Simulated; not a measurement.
# Cost against accuracy in the optics of CrTeSe (model structure), part 2 of 2

Aim: to see which settings the spectrum of CrTeSe (model structure) depends on, and what each costs. The structure is a model built here, which may or may not match a known phase.

DFT, PBE, plane-wave PAW, default files, scalar-relativistic, independent-particle optical response without local fields.

So far. Step 4 (Functional LDA): The strongest peak, at 7.25 eV before, now lies at 1.33 eV (another peak of like height takes the lead), at about the same cost. Step 5 (Biaxial strain, x -2.0 %, y -2.0 %): The strongest peak goes from 7.25 to 7.36 eV, at about the same cost.

## (6) A changed input

In this try the input is made faulty on purpose, to show what that does.

File input.yaml:

```yaml
crystal:
  lattice:
    - [3.5763355693, 2.8e-09, 0.0]
    - [-1.788167787, 3.097197454, 0.0]
    - [0.0, 0.0, 29.7069190161]
  atoms:
    - { symbol: Te, position: [0.0, 0.0, 0.2653815271] }
    - { symbol: Se, position: [0.6666666667, 0.3333333333, 0.3712056445] }
    - { symbol: Cr, position: [0.3333333333, 0.6666666667, 0.32649323], spin: 3.0 }
  periodic: [true, true, false]
magnetization:
  spin_polarized: true
kpoints:
  mp_grid: { grid: [11, 11, 1] }
scf:
  occupations: { method: fermi_dirac, width: 0.05 }
  n_extra_bands: 2
  max_iter: 60
hamiltonian:
  xc: pbe
  pseudopotentials: { kind: paw }
output:
  optics:
    e_range: [0, 10]
    de: 0.05
    sigma: 0.15
    drude_damping: 0.1
    nscf_kmesh: { grid: [21, 21, 1] }
    bands: scf
```

Command:

```sh
$ dft run input.yaml --threads 4 --pin off --max-ram 8192MiB --backend cpu --events-out ev --progress --plain --runs-dir out
```

Numbers of over 12 decimals in the logs are rounded to 6 here.

The log of the run:

```text
Warning: the band count 25 (scf.n_extra_bands) hosts the net moment |M| = 3.0000 μB (N_el = 46) but caps the reachable moment at 2·n_bands − N_el = 4.0000 μB, below the 30 bands that the automatic rule leaves for it — a moment growing past the seed, or the majority channel's smearing tail, pins there with fewer empty majority states than that count leaves; raise or omit scf.n_extra_bands unless the cap is intended
scf.n_extra_bands = 2 over 23 filled bands (N_el = 46.0): the run solves 25 bands
Engine: dft, x86_64-unknown-linux-gnu
Pseudopotentials: kind: paw
Pseudopotential: Te, paw, valence charge 16, recommended cutoff 420 eV (normal), Te.paw
Pseudopotential: Se, paw, valence charge 16, recommended cutoff 420 eV (normal), Se.paw
Pseudopotential: Cr, paw, valence charge 14, recommended cutoff 420 eV (normal), Cr.paw
Functional definition: PBE
  parameter kappa = 0.804
  parameter beta = 0.066725
  exchange = pbe_x(kappa = kappa, mu = beta*pi^2/3)
  correlation = pbe_c(beta = beta)
Crystal: 3 atoms, lattice volume = 329.052 Å³
Basis set: ecut = 420 eV, 6309 PW (Γ)
Bands: 25, of which v1, the nominal top of the filled ones, is band 23 counted from 1 (22 counted from 0)
Symmetry: 6 space group operations
Space group: P3m1 (ITA 156), of the structure as read, at distance tolerance 6.9e-5 Å
Magnetic group: BNS 156.49 (UNI 1279), of the structure as read, at distance tolerance 6.9e-5 Å
k-points: 16 of 121 (time reversal used)
Non-local potential: Te, projectors of the file, l = 0: 2, l = 1: 2, l = 2: 2, l = 3: 2
Non-local potential: Se, projectors of the file, l = 0: 2, l = 1: 2, l = 2: 3, l = 3: 1
Non-local potential: Cr, projectors of the file, l = 0: 3, l = 1: 2, l = 2: 3, l = 3: 1
PAW form: soft (Blöchl's): semilocal exchange-correlation on the pseudo side does not see the compensation charge
PAW one-centre angular grid: Te, 590 points (default); XC on 64 Gauss nodes
PAW one-centre angular grid: Se, 590 points (default); XC on 64 Gauss nodes
PAW one-centre angular grid: Cr, 590 points (default); XC on 64 Gauss nodes
Initial density: superposition of atomic densities (neutral atoms: chi_scale 0, normalization atom)
Starting moments: Σ|m| = 3 μB on 1 of 3 sites
Initial wavefunctions: pseudopotential atomic-orbital guess
Functional: x = pbe(κ = 0.804, μ = 0.219515), c = pbe(β = 0.066725)
SCF iter   1: F=—  HF=-15828.006628 eV  |F-HF|=—  |Δ(HF+E_count)|=         —  Δρ=3.00e-2 (↑3.00e-2 ↓1.76e-2)  dr2=8.45e0  dr2_m=2.17e-1  M=2.287 μB ∫|m|=2.692 μB  β_m=0.30  ethr=3.10e-3  ⟨swp⟩=6.5  Hψ=3751  notcnv=0
Mixer restart at iter 1: flushing history
[...]
SCF iter  11: F=—  HF=-15827.759660 eV  |F-HF|=—  |Δ(HF+E_count)|=   4.25e-8  Δρ=8.67e-7 (↑8.67e-7 ↓3.69e-7)  dr2=5.74e-9  dr2_m=4.12e-10  M=2.427 μB ∫|m|=3.229 μB  β_m=0.81  ethr=1.23e-10  ⟨swp⟩=3.2  Hψ=1620  notcnv=0
SCF iter  12: F=—  HF=-15827.759660 eV  |F-HF|=—  |Δ(HF+E_count)|=   2.76e-9  Δρ=1.54e-7 (↑1.54e-7 ↓1.32e-7)  dr2=3.39e-10  dr2_m=3.50e-11  M=2.427 μB ∫|m|=3.229 μB  β_m=0.79  ethr=1.25e-11  ⟨swp⟩=3.1  Hψ=1667  notcnv=0
SCF iter  13: F=—  HF=-15827.759660 eV  |F-HF|=—  |Δ(HF+E_count)|=  2.06e-10  Δρ=7.31e-8 (↑7.31e-8 ↓3.57e-8)  dr2=3.49e-11  dr2_m=3.80e-12  M=2.427 μB ∫|m|=3.229 μB  β_m=0.76  ethr=1.00e-12  ⟨swp⟩=3.6  Hψ=1840  notcnv=0
SCF iter  14: F=—  HF=-15827.759660 eV  |F-HF|=—  |Δ(HF+E_count)|=  8.91e-11  Δρ=1.85e-8 (↑1.85e-8 ↓1.26e-8)  dr2=5.45e-12  dr2_m=2.99e-13  M=2.427 μB ∫|m|=3.229 μB  β_m=0.71  ethr=1.00e-12  ⟨swp⟩=1.8  Hψ=890  notcnv=0
SCF iter  15: F=-15827.759660 eV  HF=-15827.759660 eV  |F-HF|=1.26e-10  |Δ(HF+E_count)|=  5.82e-11  Δρ=1.00e-8 (↑1.00e-8 ↓3.79e-9)  dr2=6.52e-13  dr2_m=6.67e-14  M=2.427 μB ∫|m|=3.229 μB  ethr=1.00e-12  ⟨swp⟩=4.2  Hψ=2996  notcnv=0
SCF 1 converged in 15 iterations: F = -15827.759660 eV  dr2 = 6.52e-13
[...]
NSCF: frozen V_eff on 48 k-points
SCF converged after 15 iterations
Magnetization: 2.4274 μB (24.2137 up, 21.7863 down)
Absolute magnetization: 3.2221 μB (∫|ρ↑−ρ↓|, with the PAW one-centre terms)
Spin contamination: 0.2156 ħ² per cell (⟨S²⟩ above its minimum at these occupations)
Per-site moments (μB) at R_I (Å): [(-0.136287, 1.134129), (-0.119547, 1.012743), (2.503466, 1.012743)]
Free energy (F): -15827.759660 eV
Harris-Foulkes:  -15827.759660 eV  (|F-HF|=1.26e-10)
Internal energy: -15827.746301 eV  (E = F + TS)
E sigma→0 (E₀):  -15827.752980 eV
Entropy (-TS):   -0.013359 eV (-4.453 meV/atom)
Fermi energy:    -5.235144 eV
--- Per-component energies (eV) ---
  E_band       = -1554.517856
  E_kinetic    = 640.336580
  E_local      = -105664.926557  (includes V_loc(G=0)·N_el)
  E_nonlocal   = -823.687466
  E_hartree    = 52538.123929
  E_xc         = -366.840647
  E_vxc        = -378.584522  (∫ρ·V_xc dr)
  E_paw        = -7771.235105  (= ΣΔE_a)
  E_vpaw       = -403.903277  (= ΣTr[D̂ρ^β])
  E_aug_tail   = -0.000398  (compensation charges beyond the density's cutoff)
  E_ewald      = 45620.483363
  E_smearing   = -0.013359  (= −TS)
  E_closure    = 0.000000  (closes the sum)
  Σ components = -15827.759660   (vs F -15827.759660, Δ=0.00e0)
--- Band table (eV; the first three rows and the last of 32) ---
  k-point 0 ↑: bands = [... 19 lower, -6.9536, -6.4024, -6.4024, -5.4697, -3.8779, -3.8779]
  k-point 1 ↑: bands = [... 19 lower, -6.8236, -6.4770, -6.4617, -5.5432, -4.2753, -3.9584]
  k-point 2 ↑: bands = [... 19 lower, -7.0866, -6.6095, -6.5793, -5.7420, -4.8555, -4.2332]
  k-point 15 ↓: bands = [... 19 lower, -7.9581, -7.0761, -6.9907, -3.4737, -3.2331, -3.1355]
  the weakly bound empty levels are not read free of the cell's end (no_gap_told)
Error: optics analysis refused: optics requires conduction headroom: the topmost of the 25 computed bands holds f = 6.080e-1 of g_s = 1 at k-point 8 (solve channel 0), further from zero than 0.01 × g_s, within which a band counts as empty; raise scf.n_extra_bands until the topmost band is empty at every k-point
```

Run time: 14 s. Hardware: 4 threads of Intel Xeon 6975P-C (Granite Rapids), shared host; peak memory 0.78 GiB.

Reading the cycles: dr2 is the Hartree energy of the density residual (eV), the measure of convergence; HF is the Harris–Foulkes estimate of the energy, which meets the free energy F at convergence.

The run ended with an error after its SCF cycle had converged; no result of it is taken.

The program's message: “Error: optics analysis refused: optics requires conduction headroom: the topmost of the 25 computed bands holds f = 6.080e-1 of g_s = 1 at k-point 8 (solve channel 0), further from zero than 0.01 × g_ …”

The fault put into the input: too few empty bands for the window (output.optics.bands = "scf" and scf.n_extra_bands = 2).

The cure is to go back to the base run's input.

## (7) Uniaxial strain, x -2.0 %

How does the response follow a deformation of the cell?

Changes to input.yaml since step 6:

```diff
@@ -2,4 +2,4 @@
   lattice:
-    - [3.5763355693, 2.8e-09, 0.0]
-    - [-1.788167787, 3.097197454, 0.0]
+    - [3.5048088579, 2.8e-09, 0.0]
+    - [-1.7524044313, 3.097197454, 0.0]
     - [0.0, 0.0, 29.7069190161]
@@ -16,4 +16,2 @@
   occupations: { method: fermi_dirac, width: 0.05 }
-  n_extra_bands: 2
-  max_iter: 60
 hamiltonian:
@@ -27,3 +25,3 @@
     drude_damping: 0.1
-    nscf_kmesh: { grid: [21, 21, 1] }
-    bands: scf
+    nscf_kmesh: { grid: [20, 20, 1] }
+    bands: { spectra_wanted_up_to: 10 }
```

The log of the run:

```text
[...]
Crystal: 3 atoms, lattice volume = 322.471 Å³
Basis set: ecut = 420 eV, 6237 PW (Γ)
Bands: 30, of which v1, the nominal top of the filled ones, is band 23 counted from 1 (22 counted from 0)
[...]
k-points: 36 of 121 (time reversal used)
[...]
SCF 1 converged in 14 iterations: F = -15827.749324 eV  dr2 = 1.73e-13
[...]
SCF converged after 14 iterations
Magnetization: 2.4331 μB (24.2166 up, 21.7834 down)
[...]
Free energy (F): -15827.749324 eV
[...]
Fermi energy:    -5.176151 eV
[...]
(head of the table of spectra)
# intraband_term = drude
# n_periodic_directions = 2
[...]
# eps1_interband_at_0_completed(xx yy zz) = 9.093672 9.574911 2.862347
# k_sum = mesh_cells
# eps2_relative_error = 0.0030
# drude_weight_relative_error = 0.0040
# eps1_interband_at_0_relative_error = 0.0158
# f_sum_interband_n_eff(xx yy zz) = 18.258314 18.266350 18.951767
# f_sum_interband_n_eff_momentum_only(xx yy zz) = 13.672314 13.697457 14.139989
# fermi_ev = -5.190297
# fermi_mp_grid = 20 20 1
# fermi_mp_shift = 0 0 0
# occupation_method = fermi_dirac
# smearing_width_ev = 5e-2
# drude_damping_ev = 1e-1
[...]
# drude_plasma_energy_ev(xx yy zz) = 1.773061 1.734111 0.000000
# f_sum_intraband_n_eff(xx yy zz) = 0.735231 0.703283 0.000000
# f_sum_n_eff(xx yy zz) = 18.993545 18.969633 18.951767 of n_electrons = 46.000000
```

Run time: 3.6 min. Hardware: 4 threads; peak memory 4.9 GiB; 12 min of CPU time.

This step gave:

```
magnetization                                       : 2.433 μB
absolute magnetization                              : 3.161 μB
site moments                                        : -0.1245, -0.1079, 2.465 μB
strongest absorbance peak                           : 7.302 eV
peak absorbance                                     : 13.76 %
spectra valid up to                                 : 15.33 eV
program's estimate of the k-sum error in Im epsilon : 0.3 %
electrons in the f-sum                              : 18.99
```

The atoms keep their fractional positions in the strained cell; they aren't relaxed.

The strongest peak goes from 7.25 to 7.30 eV, at 2.2 times the base run's time.

## (8) Cost and result

Missteps, static runs and runs along another axis are left out of this table.

Times are for 4 threads of Intel Xeon 6975P-C (Granite Rapids), shared host. Results by setting:

```csv
no.,run,strongest absorbance peak (eV),time,memory (GiB)
1,spectrum,7.252,97 s,2.9
2,functional LDA,1.327,1.7 min,2.9
3,"biaxial strain, x -2.0 %, y -2.0 %",7.357,89 s,2.8
4,"uniaxial strain, x -2.0 %",7.302,3.6 min,4.9
```

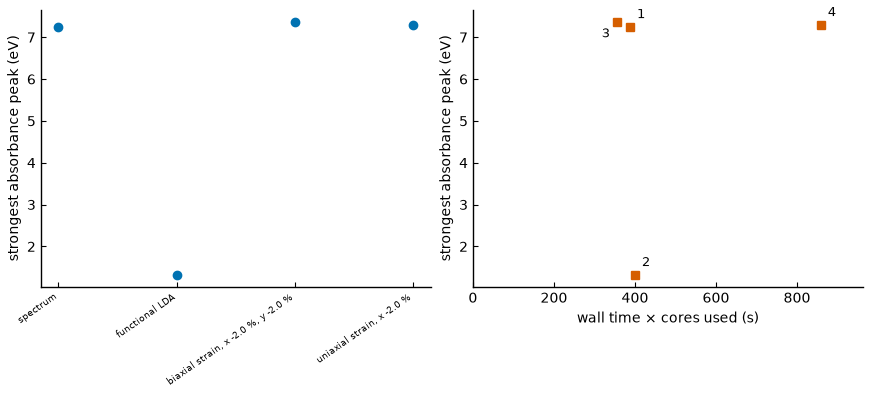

The series as plots; the last panel sets the first result against cost, with the runs numbered as in the table.

## (9) What came out

```
strongest absorbance peak : 7.25 eV
peak absorbance           : 13.3 %
```

**Reading.** In the base run the highest peak of the absorbance, the carriers’ rise at the lowest energies apart, is 13.3 % of normally incident light, at 7.25 eV (E ∥ x, up to 10 eV). The carriers' damping of 0.1 eV is typed, not computed; it shapes the response at the lowest energies. Spin-orbit coupling is left out although heavy atoms are present. The magnetic state comes from one start and need not be the lowest. In the base run the cell is 29.7 Å high, and the in-plane polarisability is (ε − 1) times that height over 4π; a run in another cell uses its own height. The Fermi-Dirac width of 0.05 eV acts as an electron temperature of 580 K in the carriers' term.

[Logs are printed without paths, hosts, clocks, repeated set-up lines and the standing remarks that a program may print on its own settings, such as how far it seeks lower states.]

[Hosts, paths, dates, database ids (printed as entryN), source tags and the programs' standing remarks are cut or masked in the printed files.]
